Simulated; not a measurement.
# TiPt: the spin part of the Knight shift

Aim: the contact shift that conduction electrons give to the nuclei of TiPt, and how far it is converged.

Method: DFT, PBE, plane-wave PAW, default files (PAW set soft_2), collinear spin, scalar-relativistic.

**1. Set-up**

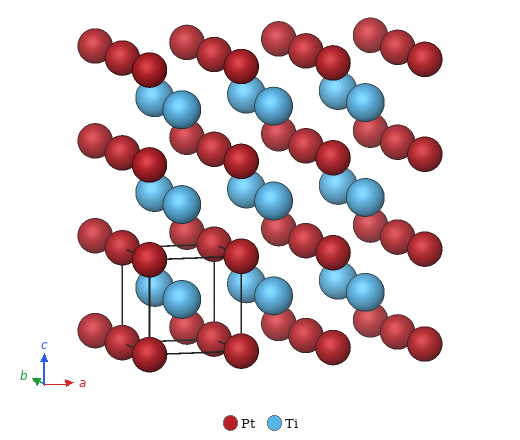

The starting structure, seen slightly off an axis (platinum red, titanium blue). 3×2×3 cells are drawn. Some periodic images of atoms are drawn too.

The cell is an entry of the Crystallography Open Database; it need not be the form that is stable at ambient conditions.

**2. Applying a field to the spins**

A field acting on the spins alone polarises the electrons at the Fermi level, and through exchange the cores. The spin density that this leaves at a nucleus gives the contact field (2μ₀/3) μB ρ_s, and its ratio to B is the isotropic contact shift K; the spin-dipolar anisotropy is not included. The field, 200 T, is far above laboratory fields so that the moment stands clear of numerical noise; it splits the spins by 23 meV, against a smearing of 70 meV. The net moment comes from states near the Fermi level, so the mesh must be dense.

The input, input.yaml:

```yaml
crystal:
  lattice:
    - [3.192, 0.0, 0.0]
    - [0.0, 3.192, 0.0]
    - [0.0, 0.0, 3.192]
  atoms:
    - { symbol: Pt, position: [0.0, 0.0, 0.0] }
    - { symbol: Ti, position: [0.5, 0.5, 0.5] }
kpoints:
  mp_grid: { grid: [17, 17, 17] }
scf:
  lower_state_search: "off"
  occupations: { method: fermi_dirac, width: 0.07 }
  convergence: { dr2_threshold: 1.0e-10 }
hamiltonian:
  xc: pbe
output:
  efg: { contact_densities: true, quadrupole_moments_barn: { Ti: 0.302 } }
  forces: false
  dos: { de: 0.02 }
  write_density: true
  write_potential: true
  elf: true
  volumetric_format: npy
magnetization:
  spin_polarized: true
  magnetic_field: 200
```

On the command line:

```sh
> dft run input.yaml --threads 4 --pin off --max-ram 8192MiB --backend cpu --events-out ev --progress --plain --runs-dir out
```

Numbers of over 12 decimals in the logs are rounded to 6 here.

Output:

```text
[a pick of lines, long numbers rounded; other set-up, energy and force rows are left out]
Functional definition: PBE
Basis set: ecut = 420 eV, 619 PW (Γ)
Symmetry: 48 space group operations
k-points: 165 of 4913
SCF iter   1: F=—  HF=-15030.093387 eV  |F-HF|=—  |Δ(HF+E_count)|=         —  Δρ=1.79e-1 (↑1.79e-1 ↓1.78e-1)  dr2=7.40e1  dr2_m=5.00e-4  M=0.043 μB ∫|m|=0.043 μB  β_m=1.00  ethr=3.10e-3  ⟨swp⟩=4.1  Hψ=25952  notcnv=0
preconditioner: auto → none  [metal: Δε(μ)=0.003 eV  Ē_g=5.591 eV  σ=0.070 eV  W_gap=0.01  n_scr=6 (ndim 8)  ℏωp=24.4 eV  f_vac=0.000  D(μ)=3.69/eV (n_scr^D=56)  sad-step TF]
SCF iter   2: F=—  HF=-15024.883132 eV  |F-HF|=—  |Δ(HF+E_count)|=    5.21e0  Δρ=4.94e-2 (↑4.94e-2 ↓4.89e-2)  dr2=3.55e0  dr2_m=4.84e-5  M=0.033 μB ∫|m|=0.033 μB  β_m=0.30  ethr=3.10e-3  ⟨swp⟩=3.0  Hψ=17403  notcnv=0
SCF iter   3: F=—  HF=-15022.628311 eV  |F-HF|=—  |Δ(HF+E_count)|=    2.25e0  Δρ=6.85e-2 (↑6.68e-2 ↓6.85e-2)  dr2=1.95e-1  dr2_m=1.33e0  M=2.655 μB ∫|m|=2.655 μB  ethr=3.10e-3  ⟨swp⟩=2.1  Hψ=14690  notcnv=0  defer=46
SCF iter   4: F=—  HF=-15023.995052 eV  |F-HF|=—  |Δ(HF+E_count)|=         —  Δρ=4.15e-2 (↑4.15e-2 ↓3.29e-2)  dr2=2.86e-1  dr2_m=3.43e-1  M=1.240 μB ∫|m|=1.249 μB  β_m=0.30  ethr=6.50e-4  ⟨swp⟩=2.2  Hψ=11195  notcnv=0  defer=116
SCF iter   5: F=—  HF=-15024.094116 eV  |F-HF|=—  |Δ(HF+E_count)|=   9.91e-2  Δρ=2.52e-2 (↑2.52e-2 ↓2.26e-2)  dr2=2.39e-1  dr2_m=1.36e-1  M=1.278 μB ∫|m|=1.287 μB  β_m=0.30  ethr=6.50e-4  ⟨swp⟩=2.5  Hψ=13164  notcnv=0  defer=111
SCF iter   6: F=—  HF=-15024.127780 eV  |F-HF|=—  |Δ(HF+E_count)|=   3.37e-2  Δρ=2.35e-2 (↑2.35e-2 ↓2.20e-2)  dr2=7.70e-2  dr2_m=1.34e-1  M=1.059 μB ∫|m|=1.070 μB  β_m=0.30  ethr=6.50e-4  ⟨swp⟩=2.2  Hψ=10418  notcnv=0  defer=96
SCF iter   7: F=—  HF=-15024.175698 eV  |F-HF|=—  |Δ(HF+E_count)|=   4.79e-2  Δρ=1.68e-2 (↑1.54e-2 ↓1.68e-2)  dr2=2.94e-3  dr2_m=7.55e-2  M=1.003 μB ∫|m|=1.013 μB  β_m=0.30  ethr=2.57e-4  ⟨swp⟩=2.3  Hψ=11007  notcnv=0  defer=42
SCF iter   8: F=—  HF=-15024.203729 eV  |F-HF|=—  |Δ(HF+E_count)|=   2.80e-2  Δρ=1.40e-2 (↑1.40e-2 ↓1.35e-2)  dr2=1.39e-3  dr2_m=5.63e-2  M=0.905 μB ∫|m|=0.916 μB  β_m=0.30  ethr=9.79e-6  ⟨swp⟩=2.0  Hψ=13080  notcnv=0  defer=42
SCF iter   9: F=—  HF=-15024.218995 eV  |F-HF|=—  |Δ(HF+E_count)|=   1.53e-2  Δρ=1.15e-2 (↑1.15e-2 ↓1.14e-2)  dr2=6.09e-4  dr2_m=3.91e-2  M=0.835 μB ∫|m|=0.846 μB  β_m=0.56  ethr=4.64e-6  ⟨swp⟩=2.3  Hψ=10179  notcnv=0  defer=42
SCF iter  10: F=—  HF=-15024.299979 eV  |F-HF|=—  |Δ(HF+E_count)|=   8.10e-2  Δρ=1.84e-2 (↑1.84e-2 ↓1.05e-2)  dr2=3.56e-1  dr2_m=2.03e-2  M=0.519 μB ∫|m|=0.529 μB  β_m=0.14  ethr=2.03e-6  ⟨swp⟩=3.0  Hψ=16069  notcnv=0  defer=42  recentre
SCF iter  11: F=—  HF=-15024.242479 eV  |F-HF|=—  |Δ(HF+E_count)|=   5.75e-2  Δρ=7.98e-3 (↑7.98e-3 ↓7.98e-3)  dr2=2.12e-4  dr2_m=1.89e-2  M=0.672 μB ∫|m|=0.683 μB  β_m=0.30  ethr=2.03e-6  ⟨swp⟩=2.4  Hψ=16352  notcnv=0  defer=35
SCF iter  12: F=—  HF=-15024.263187 eV  |F-HF|=—  |Δ(HF+E_count)|=   2.07e-2  Δρ=4.35e-3 (↑3.71e-3 ↓4.35e-3)  dr2=6.23e-4  dr2_m=4.79e-3  M=0.390 μB ∫|m|=0.404 μB  β_m=0.80  ethr=7.08e-7  ⟨swp⟩=2.2  Hψ=13274  notcnv=0  defer=25
SCF iter  13: F=—  HF=-15024.267699 eV  |F-HF|=—  |Δ(HF+E_count)|=   4.51e-3  Δρ=3.10e-3 (↑2.28e-3 ↓3.10e-3)  dr2=3.65e-4  dr2_m=2.15e-3  M=0.291 μB ∫|m|=0.299 μB  β_m=0.90  ethr=7.08e-7  ⟨swp⟩=2.0  Hψ=12024  notcnv=0  defer=25
SCF iter  14: F=—  HF=-15024.271197 eV  |F-HF|=—  |Δ(HF+E_count)|=   3.50e-3  Δρ=9.61e-4 (↑9.61e-4 ↓6.09e-4)  dr2=6.84e-4  dr2_m=2.58e-5  M=0.117 μB ∫|m|=0.117 μB  β_m=0.76  ethr=7.08e-7  ⟨swp⟩=2.7  Hψ=12842  notcnv=0  defer=25
SCF iter  15: F=—  HF=-15024.271015 eV  |F-HF|=—  |Δ(HF+E_count)|=   1.82e-4  Δρ=3.04e-4 (↑2.50e-4 ↓3.04e-4)  dr2=7.52e-5  dr2_m=6.00e-6  M=0.106 μB ∫|m|=0.106 μB  β_m=0.71  ethr=7.08e-7  ⟨swp⟩=2.0  Hψ=12356  notcnv=0  defer=23
SCF iter  16: F=—  HF=-15024.270998 eV  |F-HF|=—  |Δ(HF+E_count)|=   1.75e-5  Δρ=5.38e-5 (↑4.65e-5 ↓5.38e-5)  dr2=1.30e-6  dr2_m=4.99e-7  M=0.107 μB ∫|m|=0.108 μB  β_m=0.80  ethr=2.51e-7  ⟨swp⟩=2.3  Hψ=10430  notcnv=0  defer=23
SCF iter  17: F=—  HF=-15024.271001 eV  |F-HF|=—  |Δ(HF+E_count)|=   3.03e-6  Δρ=1.09e-5 (↑7.56e-6 ↓1.09e-5)  dr2=3.24e-8  dr2_m=2.07e-8  M=0.109 μB ∫|m|=0.110 μB  β_m=0.90  ethr=4.35e-9  ⟨swp⟩=2.5  Hψ=11606  notcnv=0  defer=23
SCF iter  18: F=—  HF=-15024.271001 eV  |F-HF|=—  |Δ(HF+E_count)|=   6.51e-8  Δρ=9.14e-7 (↑8.90e-7 ↓9.14e-7)  dr2=7.17e-11  dr2_m=2.21e-10  M=0.110 μB ∫|m|=0.111 μB  β_m=0.95  ethr=1.00e-12  ⟨swp⟩=2.4  Hψ=23983  notcnv=0
SCF iter  19: F=—  HF=-15024.271001 eV  |F-HF|=—  |Δ(HF+E_count)|=  8.29e-10  Δρ=4.10e-7 (↑2.81e-7 ↓4.10e-7)  dr2=2.59e-10  dr2_m=4.83e-12  M=0.110 μB ∫|m|=0.111 μB  β_m=0.72  ethr=1.00e-12  ⟨swp⟩=3.0  Hψ=15306  notcnv=0
SCF iter  20: F=-15024.271001 eV  HF=-15024.271001 eV  |F-HF|=7.28e-12  |Δ(HF+E_count)|=  1.82e-11  Δρ=8.76e-8 (↑8.09e-8 ↓8.76e-8)  dr2=4.74e-12  dr2_m=1.22e-12  M=0.110 μB ∫|m|=0.111 μB  ethr=1.00e-12  ⟨swp⟩=1.0  Hψ=15820  notcnv=0
SCF converged after 20 iterations
Magnetization: 0.1103 μB (15.0551 up, 14.9449 down)
Absolute magnetization: 0.1108 μB (∫|ρ↑−ρ↓|, with the PAW one-centre terms)
Per-site moments (μB) at R_I (Å): [(0.015116, 1.140296), (0.075111, 1.140296)]
Free energy (F): -15024.271001 eV
Fermi energy:    18.368433 eV
--- PAW observables at the nuclei: V_zz in 10²¹ V/m², potentials from the cell's mean, atoms counted from 1 ---
  atom   1  Pt V_zz =    +0.000000   η = 0.0000   by run symmetry: forbidden
            electrostatic potential = -16121.138905 V   contact ρ = 12084714.048824 e/Å³   contact ρ_s (e/Å³): all electrons -0.226312, valence -0.174830
  atom   2  Ti V_zz =    -0.000000   η = 0.0000   by run symmetry: forbidden   C_q = -0.0000 MHz
            electrostatic potential = -2537.628220 V   contact ρ = 56787.607756 e/Å³   contact ρ_s (e/Å³): all electrons +0.004095, valence +0.147882
--- Band table (eV; the first three rows and the last of 330) ---
  k-point 0 ↑: bands = ["-80.4309", "-39.3149", "-34.6258", "-34.6258", "-34.6258", "-15.4760", "-15.4760", "-15.4760", "9.7313", "12.7833", "12.7833", "15.3825", "15.3825", "15.3825", "18.9401", "18.9401", "20.5020", "20.5020", "20.5020", "25.7660", "25.7660"]
  k-point 1 ↑: bands = ["-80.4309", "-39.3146", "-34.6273", "-34.6257", "-34.6257", "-15.4815", "-15.4758", "-15.4758", "9.7968", "12.8090", "12.8254", "15.3681", "15.3681", "15.3982", "18.8924", "18.9565", "20.3934", "20.3934", "20.4756", "25.4494", "25.9574"]
  k-point 2 ↑: bands = ["-80.4307", "-39.3137", "-34.6315", "-34.6252", "-34.6252", "-15.4971", "-15.4752", "-15.4752", "9.9902", "12.8846", "12.9483", "15.3273", "15.3273", "15.4442", "18.7537", "18.9990", "20.1130", "20.1130", "20.3994", "24.6561", "26.4849"]
  k-point 164 ↓: bands = ["-80.3962", "-39.1803", "-34.6335", "-34.6335", "-34.6335", "-15.5034", "-15.5034", "-15.5032", "13.6691", "13.6974", "13.6974", "16.3303", "16.3303", "16.3903", "17.1001", "17.1001", "20.5688", "20.5688", "22.3423", "25.9968", "26.3647"]
```

It took 8.4 s on 4 threads of Arm Neoverse V2, shared host; peak memory 0.51 GiB.

The moment is 0.110 μB a cell, a spin susceptibility of 154 × 10⁻⁶ emu per mole of atoms. With 7.769 T for 1 e/Å³:

| site | nucleus | contact shift (ppm) | from valence states | rest (mostly cores) |
| --- | --- | --- | --- | --- |
| Pt | 195Pt | -8790 | -6790 | -2000 |
| Ti | 47Ti | 159 | 5740 | -5590 |

The split depends on the files: semicore shells that they treat as valence count in the first part.

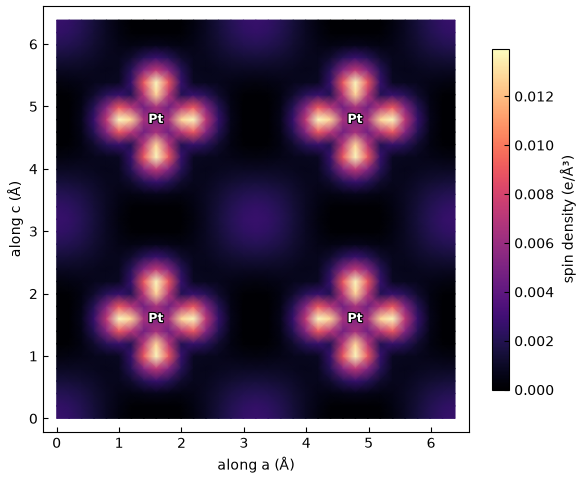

Spin density in the ac plane at fractional y = 0.000, with atoms of Pt within 0.2 Å of it. The map starts off the cell's origin, so that atoms lie inside it.

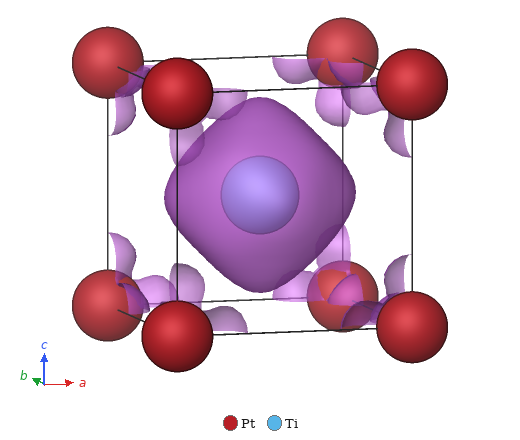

Surface of spin density = 0.0033 e/Å³, which holds about 70 % of the integral of its size.

**3. Is the response linear?**

The shift is a ratio that holds only while the moment grows in step with the field, so the field is doubled.

Changes to input.yaml since step 2:

```diff
@@ -19,9 +19,4 @@
   forces: false
-  dos: { de: 0.02 }
-  write_density: true
-  write_potential: true
-  elf: true
-  volumetric_format: npy
 magnetization:
   spin_polarized: true
-  magnetic_field: 200
+  magnetic_field: 400
```

Output:

```text
[a pick of lines, long numbers rounded; other set-up, energy and force rows are left out]
[...]
Basis set: ecut = 420 eV, 619 PW (Γ)
[... 1 set-up line as in the run before ...]
k-points: 165 of 4913
[...]
SCF converged after 21 iterations
Magnetization: 0.2181 μB (15.1090 up, 14.8910 down)
Absolute magnetization: 0.2190 μB (∫|ρ↑−ρ↓|, with the PAW one-centre terms)
Per-site moments (μB) at R_I (Å): [(0.029872, 1.140296), (0.148427, 1.140296)]
Free energy (F): -15024.272905 eV
Fermi energy:    18.366386 eV
[...]
atom   1  Pt V_zz =    -0.000000   η = 0.0000   by run symmetry: forbidden
[...]
atom   2  Ti V_zz =    -0.000000   η = 0.0000   by run symmetry: forbidden   C_q = -0.0000 MHz
[...]
```

The job ended after 7.4 s (4 threads; peak memory 0.5 GiB).

The moment goes from 0.110 to 0.218 μB, a factor of 1.98, and the shift of Pt from -8790 to -8680 ppm. The response is linear on all sites, to 3 % of the larger of shift and valence part or 3 ppm; the largest move is +116 ppm, on Pt.

**4. Other settings**

Each row names what differs in the settings from the first run, the PAW files staying the same unless named (PBE, default files (PAW set soft_2), mesh 17×17×17, fermi dirac smearing of 0.07 eV, cutoff 420 eV, 200 T). Shifts in ppm; times on 4 threads of Arm Neoverse V2, shared host.

| run | time | χ_s (10⁻⁶ emu/mol) | Pt | Ti |
| --- | --- | --- | --- | --- |
| first run | 8.4 s | 154 | -8790 | 159 |
| mesh 9×9×9 | 2.6 s | 263 | -22900 | -96 |
| PBEsol | 7 s | 138 | -5140 | 189 |
| fermi dirac 0.1 eV | 8.6 s | 157 | -9030 | -95 |
| fermi dirac 0.2 eV | 6.3 s | 140 | -4720 | -414 |
| LDA | 6.7 s | 119 | -1200 | 316 |

**5. Results**

```yaml
195pt_contact_shift: -8790 ppm
47ti_contact_shift: 159 ppm
spin_susceptibility: 154 × 10⁻⁶ emu per mole of atoms
```

The spin part of the Knight shift is -8790 ppm on Pt and 159 ppm on Ti in the first run. For its size, with shifts under 60 ppm counted as 60, Ti moves most with the settings. Widening the smearing to 0.2 eV changes the shift of Ti by -573 ppm. No row of the table has a finer mesh on this cell, so the value may still hold a sampling error; the coarser mesh 9×9×9 differs by -255 ppm on Ti. Another functional changes the shift of Ti by +30 ppm (PBEsol) and +157 ppm (LDA). Over the rows of this table on the first cell the shift spans -22900 to -1200 ppm on Pt and -414 to 316 ppm on Ti. On Ti the runs differ even in sign. On Ti the cores give a negative part that nearly cancels the valence part, as is usual where d states carry the induced moment. 1 further run of this session (failed, refused or on trial settings) is not shown. The orbital shift is left out; on d- and f-block metals such as Pt and Ti it can be large. Spin-orbit coupling is missing.

[Logs are printed without paths, hosts, clocks, repeated set-up lines and the standing remarks that a program may print on its own settings, such as how far it seeks lower states.]

[Hosts, paths, dates, database ids (printed as entryN), source tags and the programs' standing remarks are cut or masked in the printed files.]
